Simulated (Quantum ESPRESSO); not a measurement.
# Which axis? Three views of HfO₂

HfO₂ (space group P4₂/nmc, No. 137), a = 3.562 Å and c = 5.147 Å. Cell and atoms were relaxed with vdW-DF in Quantum ESPRESSO.

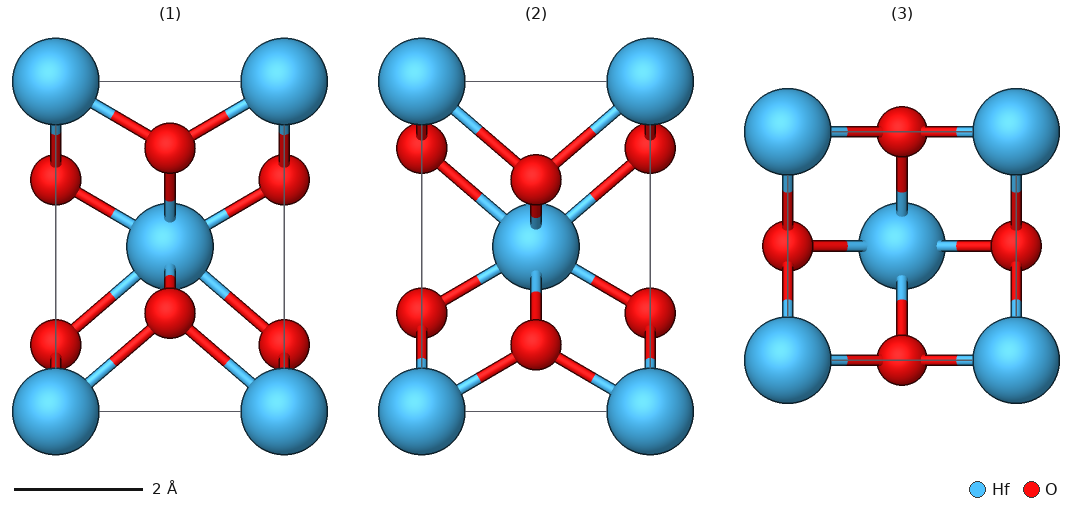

## Questions

1. Which panel looks down c?

## Answers

1. Panel (3). Down c the outline of a tetragonal cell is a square, 3.56 Å on a side. The other two show rectangles of 3.56 by 5.15 Å.

Atoms that lie behind one another merge in such a view: the 17 balls drawn show at 11 places down a, 11 places down b and 9 places down c.

Pure HfO₂ takes this form only at high temperature.

Measured cost: 5.9 min on 4 MPI ranks of AMD EPYC 7571, shared host (Quantum ESPRESSO's pw.x, cell relaxation, vdW-DF-cx, HfO2, 6 atoms, k-mesh 6×6×4, cutoff 612.3 eV).

[This study's Quantum ESPRESSO runs used version 7.5.]
